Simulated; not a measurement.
# NaCdCl3 (model structure): optical spectrum from first principles, part 2 of 3

Aim: the dielectric function of NaCdCl3 (model structure), and the optical constants that follow from it. The cell was made here by substitution or stacking, whether or not such a phase is known. It was built so: All F replaced by Cl and Mg replaced by Cd in the Pm-3m structure of NaMgF3.

DFT, PBE, plane-wave PAW, default files, scalar-relativistic, independent-particle optical response without local fields.

So far: Starting point; Relaxation. The relaxed cell has a = 5.217 Å (conventional setting).

### 3. Ground state and bands

First the ground state: is it a metal or has it a gap?

This step: DFT, PBE, plane-wave PAW, default files, scalar-relativistic, ground state.

File input.yaml:

```yaml
crystal:
  lattice:
    - [5.2172184728, 0.0, 0.0]
    - [0.0, 5.2172184728, 0.0]
    - [0.0, 0.0, 5.2172184728]
  atoms:
    - { symbol: Cd, position: [0.5, 0.5, 0.5] }
    - { symbol: Cl, position: [0.0, 0.5, 0.5] }
    - { symbol: Cl, position: [0.5, 0.0, 0.5] }
    - { symbol: Cl, position: [0.5, 0.5, 0.0] }
    - { symbol: Na, position: [0.0, 0.0, 0.0] }
kpoints:
  mp_grid: { grid: [5, 5, 5] }
  band_path:
    path:
      - [[0.0, 0.0, 0.0], [0.0, 0.5, 0.0], [0.5, 0.5, 0.0], [0.0, 0.0, 0.0], [0.5, 0.5, 0.5], [0.0, 0.5, 0.0]]
      - [[0.5, 0.5, 0.0], [0.5, 0.5, 0.5]]
    npoints: 10
scf:
  occupations: { method: fermi_dirac, width: 0.05 }
  n_extra_bands: 9
hamiltonian:
  xc: pbe
  pseudopotentials: { kind: paw }
output:
  forces: true
  stress: true
  populations: true
  write_bands: true
  write_density: true
  write_potential: true
  elf: true
  volumetric_format: npy
```

On the command line:

```sh
> dft run input.yaml --threads 4 --pin off --max-ram 8192MiB --backend cpu --events-out ev --progress --plain --runs-dir out
```

Numbers of over 12 decimals in the logs are rounded to 6 here.

The program printed:

```text
[...]
Crystal: 5 atoms, lattice volume = 142.009 Å³
Basis set: ecut = 420 eV, 2801 PW (Γ), exchange–correlation on 72×72×72 points (8 copies of the dense FFT grid, shifted against one another)
Bands: 34, of which v1, the nominal top of the filled ones, is band 25 counted from 1 (24 counted from 0)
Symmetry: 48 space group operations
[...]
k-points: 10 of 125
[...]
SCF iter   1: F=—  HF=-12985.510490 eV  |F-HF|=—  |Δ(HF+E_count)|=         —  Δρ=4.74e-4  dr2=6.55e-4  ethr=1.77e-3  ⟨swp⟩=6.5  Hψ=1522  notcnv=0  defer=3
[...]
SCF iter   6: F=-12985.512053 eV  HF=-12985.512053 eV  |F-HF|=4.87e-8  |Δ(HF+E_count)|=   9.94e-8  Δρ=4.17e-6  dr2=2.48e-8  ethr=2.00e-10  ⟨swp⟩=12.0  Hψ=2475  notcnv=0
SCF 1 converged in 6 iterations: F = -12985.512053 eV  dr2 = 2.48e-8
[...]
NSCF: frozen V_eff on 62 k-points
SCF converged after 6 iterations
Free energy (F): -12985.512053 eV
[...]
Internal energy: -12985.512053 eV  (E = F + TS)
E sigma→0 (E₀):  -12985.512053 eV
Fermi energy:    2.962567 eV
[...]
--- Stress (GPa, compression-positive) ---
        0.016416       0.000000       0.000000
        0.000000       0.016416       0.000000
        0.000000       0.000000       0.016416
  P = ⅓ Tr σ = 0.0164 GPa (0.164 kbar)
--- Band table (eV; the first three rows and the last of 10) ---
  k-point 0: bands = [... 21 lower, 1.2005, 1.3158, 1.3158, 1.3158, 3.8716, 5.9124, 10.0409, 10.0409, ... 5 higher]
  k-point 1: bands = [... 21 lower, 1.1638, 1.1638, 1.2905, 1.2905, 4.6421, 6.2812, 9.6674, 10.4552, ... 5 higher]
  k-point 2: bands = [... 21 lower, 1.0647, 1.0705, 1.2790, 1.2790, 6.1310, 7.1594, 8.6931, 10.6701, ... 5 higher]
  k-point 9: bands = [... 21 lower, 1.6080, 1.7315, 1.8445, 1.8445, 6.9917, 7.9489, 8.8979, 8.8979, ... 5 higher]
--- Löwdin populations: 5 sites ---
  site symbol       q [e]
     0     Cd     18.6083
     1     Cl      7.6561
     2     Cl      7.6561
     3     Cl      7.6561
     4     Na      8.2238
  spilling = 0.003991 (of n_electrons = 50.000000)
```

It took 0.99 s on 4 threads of AMD EPYC 9R45, shared host; peak memory 0.55 GiB.

Reading the cycles: dr2 is the Hartree energy of the density residual (eV), the measure of convergence; HF is the Harris–Foulkes estimate of the energy, which meets the free energy F at convergence.

This step gave:

| Property | Result |
| --- | --- |
| free energy | -12985.5121 eV |
| Fermi energy | 2.963 eV |
| gap by band count | 2.013 eV |
| electrons | 50 |
| symmetry operations | 48 |
| pressure | 0.01642 GPa |
| gap on the k-mesh | 2.013 eV |
| volume | 142.0 Å³ |
| gap on the path | 1.842 eV |
| least direct gap on the path | 2.556 eV |

There is a gap, 1.84 eV on the path, so no carriers' term is needed. The cell is left with a pressure of 0.0 GPa after its relaxation.

Electronic bands along the path, in eV, zero at the Fermi level; v1 is the highest filled band, c1 the lowest empty one:

```
    point     v4     v3     v2     v1    c1    c2    c3    c4
        Γ  -1.76  -1.65  -1.65  -1.65  0.91  2.95  7.08  7.08
        X  -1.92  -1.91  -1.68  -1.68  3.52  4.49  5.42  7.57
        M  -1.90  -1.90  -1.18  -0.94  4.84  5.29  6.12  6.12
        Γ  -1.76  -1.65  -1.65  -1.65  0.91  2.95  7.08  7.08
        R  -1.17  -1.17  -0.93  -0.93  3.83  5.49  5.49  5.49
        X  -1.92  -1.91  -1.68  -1.68  3.52  4.49  5.42  7.57
jump to M  -1.90  -1.90  -1.18  -0.94  4.84  5.29  6.12  6.12
        R  -1.17  -1.17  -0.93  -0.93  3.83  5.49  5.49  5.49
```

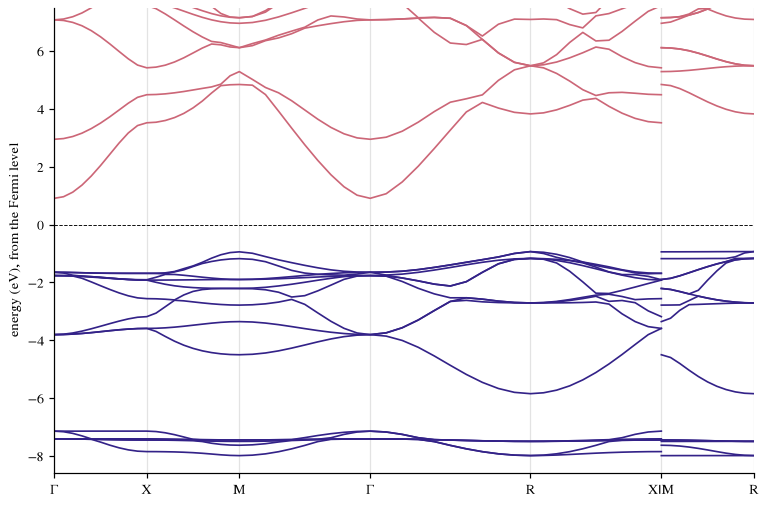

Electronic bands along the path; lines of filled and empty bands in two colours.

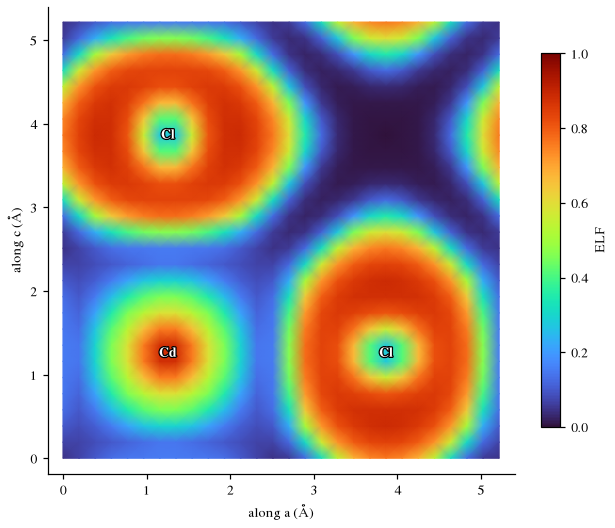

ELF in the ac plane at fractional y = 0.500, with atoms of Cd and Cl within 0.2 Å of it. It is the smooth field of the valence electrons, not physical close to the nuclei. The map starts off the cell's origin, so that atoms lie inside it.

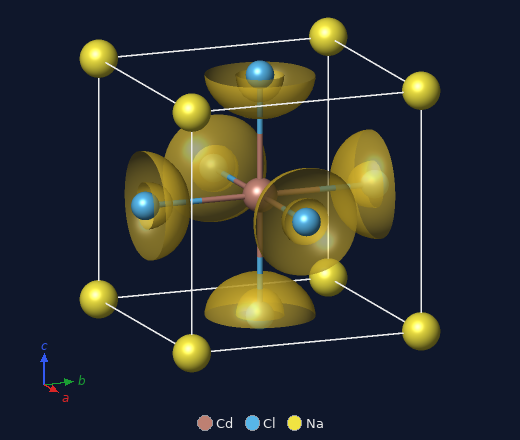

Surface of ELF = 0.81.

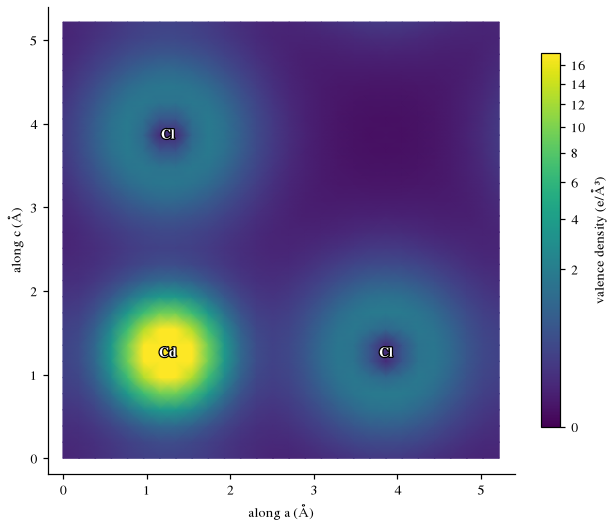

Valence density in the ac plane at fractional y = 0.500, with atoms of Cd and Cl within 0.2 Å of it. It is the smooth field of the valence electrons, not physical close to the nuclei. The map starts off the cell's origin, so that atoms lie inside it. The colour scale is stretched toward low values.

### 4. Spectrum

The spectrum is a sum over vertical transitions between filled and empty bands at the fixed density, so many empty bands are needed.

This step: DFT, PBE, plane-wave PAW, default files, scalar-relativistic, independent-particle optical response without local fields.

input.yaml, the sections that differ from step 3:

```yaml
kpoints:
  mp_grid: { grid: [5, 5, 5] }
scf:
  occupations: { method: fixed }
output:
  optics:
    e_range: [0, 22]
    de: 0.05
    sigma: 0.15
    nscf_kmesh: { grid: [6, 6, 6] }
    bands: { spectra_wanted_up_to: 22 }
# crystal, hamiltonian: as in step 3
```

The program printed:

```text
[...]
Crystal: 5 atoms, lattice volume = 142.009 Å³
Basis set: ecut = 420 eV, 2801 PW (Γ)
Bands: 30, of which v1, the nominal top of the filled ones, is band 25 counted from 1 (24 counted from 0)
Symmetry: 48 space group operations
[...]
k-points: 10 of 125
[...]
SCF iter   1: F=—  HF=-12985.510515 eV  |F-HF|=—  |Δ(HF+E_count)|=         —  Δρ=4.63e-4  dr2=6.21e-4  ethr=1.77e-3  ⟨swp⟩=4.8  Hψ=1062  notcnv=0  defer=29
[...]
SCF iter  10: F=-12985.511985 eV  HF=-12985.511985 eV  |F-HF|=1.82e-12  |Δ(HF+E_count)|=  2.36e-11  Δρ=2.71e-8  dr2=1.07e-12  ethr=1.00e-12  ⟨swp⟩=8.4  Hψ=1263  notcnv=0
SCF 1 converged in 10 iterations: F = -12985.511985 eV  dr2 = 1.07e-12
[...]
output.optics: what the bands over the 93 summed would add to eps1, eps2 and the energy-loss function is held between a lower and an upper bound (6 Lanczos steps). eps1, eps2 and their loss function (loss_summed_bands) are given on every row as the summed bands alone make them. Along an axis, on a row where the two bounds hold the loss function to about 1 % of the greater of itself and 0.5 % of |1/eps|, its cell (loss_completed) is given, with the completed eps1 and eps2 that it is formed of (a cell that is left empty reads nan in the table and null in the record). The two bounds hold it so along every axis on all 441 rows up to 22.000 eV. [rest of the remark cut]
SCF converged after 10 iterations
Free energy (F): -12985.511985 eV
[...]
Internal energy: -12985.511985 eV  (E = F + TS)
E sigma→0 (E₀):  -12985.511985 eV
Fermi energy:    1.858309 eV
[...]
--- Band table (eV; the first three rows and the last of 10) ---
  k-point 0: bands = [... 21 lower, 1.2005, 1.3158, 1.3158, 1.3158, 3.8715, 5.9128, 10.0410, 10.0410, ... 1 higher]
  k-point 1: bands = [... 21 lower, 1.1639, 1.1639, 1.2905, 1.2905, 4.6421, 6.2816, 9.6676, 10.4552, ... 1 higher]
  k-point 2: bands = [... 21 lower, 1.0648, 1.0705, 1.2790, 1.2790, 6.1310, 7.1599, 8.6934, 10.6706, ... 1 higher]
  k-point 9: bands = [... 21 lower, 1.6080, 1.7315, 1.8446, 1.8446, 6.9923, 7.9489, 8.8979, 8.8979, ... 1 higher]
```

Wall time 9.8 s (4 threads); peak memory 1.2 GiB.

Read-outs, printed or worked out from the files:

```
electronic dielectric constant ε∞, mean over x, y and z (by symmetry where fewer were run)                                                          : 3.394
absorption onset, first axis (α over 10⁴ cm⁻¹, or the direct gap if that lies higher)                                                               : 2.570 eV
main peak of Im epsilon, first axis                                                                                                                 : 6.890 eV
photocurrent from vertical transitions in a film 500 nm thick on a perfect mirror (two passes), AM1.5G, no front reflection, all carriers collected : 5.085 mA/cm²
least direct gap on the mesh                                                                                                                        : 2.556 eV
bands summed                                                                                                                                        : 93
spectra valid up to                                                                                                                                 : 31.80 eV
program's estimate of the k-sum error in Im epsilon                                                                                                 : 0.04 %
electrons in the f-sum                                                                                                                              : 28.37
```

The Im ε, any direction has structure finer than the step of the table below, so its rows give means over 1 eV, whole bins alone (the curve runs from 0 to 22 eV). Peaks (eV: height): 5.5: 3.54, 6.9: 4.34, 8.9: 3.24, 11.1: 2.93.

Table of Im ε, any direction by photon energy; means over each step:

| photon energy (eV) | Im ε, any direction |
| --- | --- |
| 1 | 0 |
| 2 | 0.00459 |
| 3 | 0.504 |
| 4 | 0.828 |
| 5 | 2.28 |
| 6 | 2.78 |
| 7 | 3.18 |
| 8 | 2.44 |
| 9 | 3.05 |
| 10 | 2.82 |
| 11 | 2.48 |
| 12 | 2.10 |
| 13 | 1.71 |
| 14 | 1.46 |
| 15 | 1.01 |
| 16 | 1.04 |
| 17 | 0.680 |
| 18 | 0.627 |
| 19 | 0.612 |
| 20 | 0.420 |
| 21 | 0.296 |

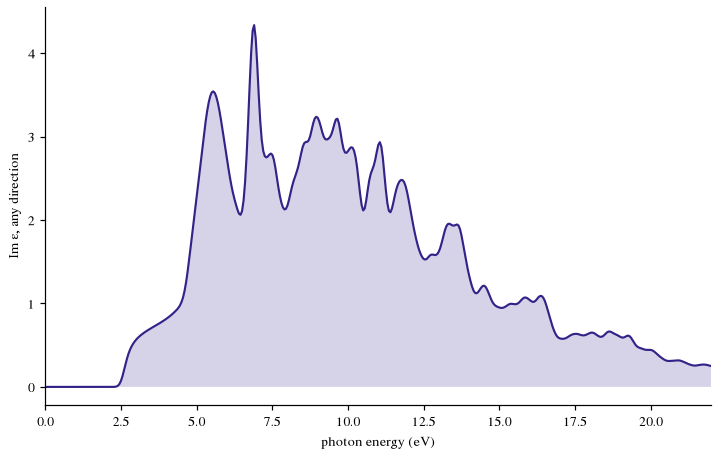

Im ε, any direction, plotted against photon energy.

Re ε, any direction against photon energy:

```
photon energy (eV)  Re ε, any direction
                 0                 3.39
                 2                 3.69
                 4                 4.22
                 6                 2.62
                 8                 2.28
                10                0.978
                12              -0.0450
                14               -0.267
                16                0.208
                18                0.345
                20                0.296
                22                0.478
```

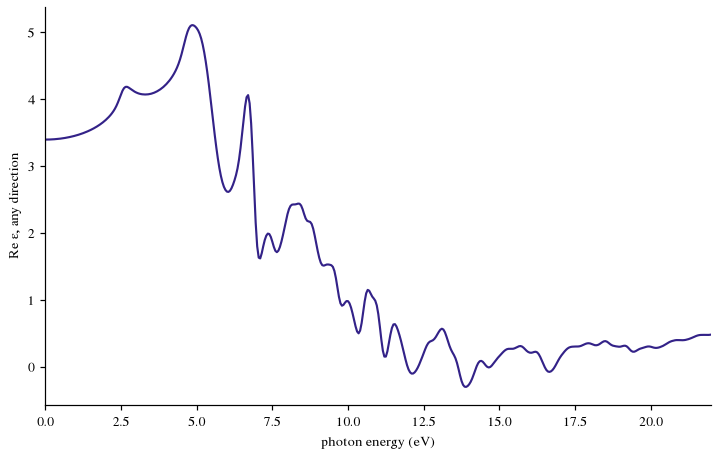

Re ε, any direction, plotted against photon energy.

The loss function −Im 1/ε at q → 0, any direction has structure finer than the step of the table below, so its rows give means over 1 eV, whole bins alone (the curve runs from 0 to 22 eV). Peaks (eV: height): 16.9: 1.65, 20.2: 1.69.

The loss function −Im 1/ε at q → 0, any direction by energy loss; means over each step:

```
energy loss (eV)  loss function −Im 1/ε at q → 0, any direction
               1                                              0
               2                                         2.8e-4
               3                                         0.0294
               4                                         0.0436
               5                                         0.0774
               6                                          0.167
               7                                          0.192
               8                                          0.232
               9                                          0.242
              10                                          0.326
              11                                          0.372
              12                                          0.481
              13                                          0.556
              14                                          0.705
              15                                          0.958
              16                                          0.913
              17                                           1.39
              18                                           1.25
              19                                           1.33
              20                                           1.61
              21                                           1.20
```

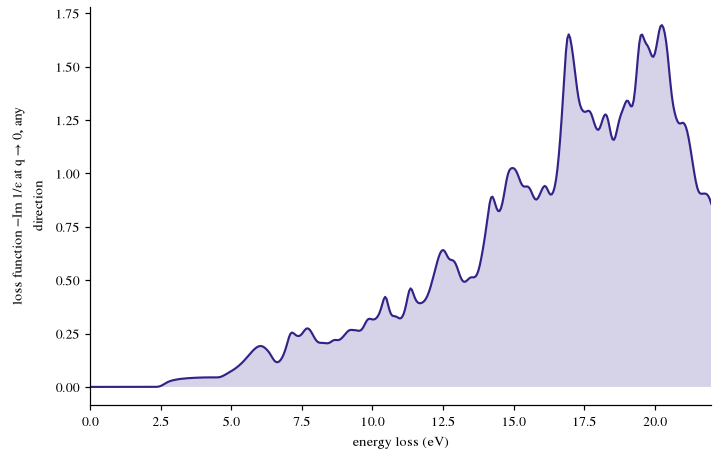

Loss function −Im 1/ε at q → 0, any direction against energy loss.

Values under 1 per cm are given as 1. The absorption coefficient, any direction by photon energy:

```
photon energy (eV)  absorption coefficient, any direction (1/cm)
              0.00                                             1
              2.00                                             1
              4.00                                         80164
              6.00                                         4.7e5
              8.00                                         5.4e5
             10.00                                         1.0e6
             12.00                                         1.3e6
             14.00                                         1.3e6
             16.00                                         1.1e6
             18.00                                         8.0e5
             20.00                                         7.0e5
             22.00                                         3.9e5
```

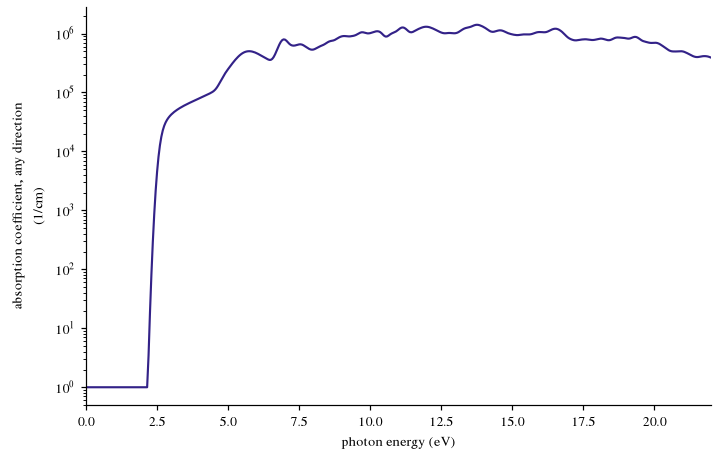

Absorption coefficient, any direction, plotted against photon energy.

The reflectivity at normal incidence, any direction has structure finer than the step of the table below, so its rows give means over 2 eV, whole bins alone (the curve runs from 0 to 22 eV). Peaks (eV: height): 5.4: 18.8, 6.9: 21.5, 9.7: 18.8, 11.2: 21.1, 12.1: 21.6, 13.9: 23.5, 16.7: 19.8.

Reflectivity at normal incidence, any direction against photon energy; means over each step:

| photon energy (eV) | reflectivity at normal incidence, any direction (%) |
| --- | --- |
| 2 | 10.3 |
| 4 | 13.2 |
| 6 | 16.6 |
| 8 | 14.4 |
| 10 | 16.8 |
| 12 | 17.5 |
| 14 | 17.7 |
| 16 | 13.9 |
| 18 | 9.02 |
| 20 | 8.46 |

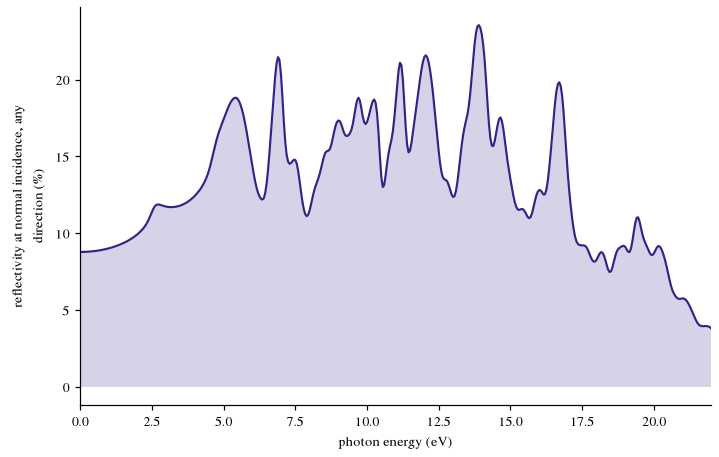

Reflectivity at normal incidence, any direction against photon energy.

At chosen wavelengths:

```
wavelength (nm)     n      k  R (%)        1/α
           1550  1.85  0.000    8.9  over 1 mm
            633  1.92  0.000    9.9  over 1 mm
            532  1.97  0.001   10.7      47 µm
            450  2.04  0.099   11.9     363 nm
            405  2.03  0.145   11.7     222 nm
            365  2.02  0.168   11.8     172 nm
            248  2.30  0.493   17.4      40 nm
```

Rows near the edge hang on the gap, which this functional as a rule makes too small, and phonon-assisted absorption is left out.

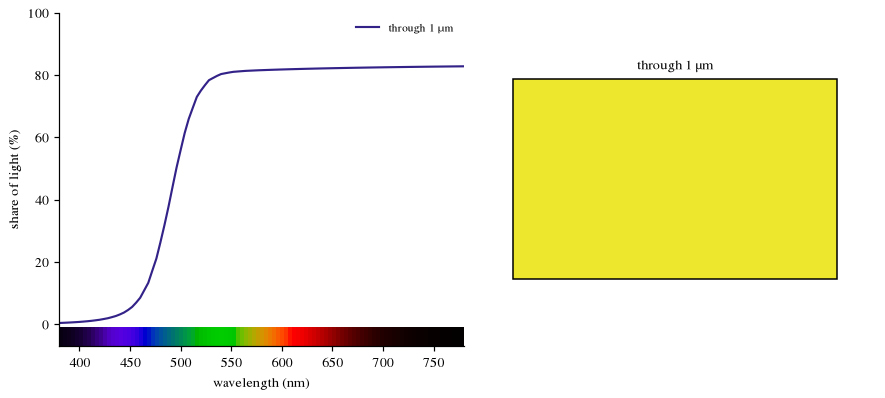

Light through 1 µm across the visible range, with the colour that it makes of daylight (sRGB).

Through 1 µm of it, D65 light comes out yellow (x = 0.418, y = 0.493; 76 % transmitted). A larger true gap would move the edge to shorter wavelengths and change the colour.

The f-sum over the summed bands holds 28.4 of the cell's 50 electrons outside the frozen cores, 22 of which lie in bands more than 12 eV below the Fermi level, whose transitions come at higher energies. Up to 22 eV the strength has a mean oscillator energy of 9.3 eV, well above the main peak, so higher transitions carry much of it.

(Continued in part 3 of 3.)

[Logs are printed without paths, hosts, clocks, repeated set-up lines and the standing remarks that a program may print on its own settings, such as how far it seeks lower states.]

[Hosts, paths, dates, database ids (printed as entryN), source tags and the programs' standing remarks are cut or masked in the printed files.]
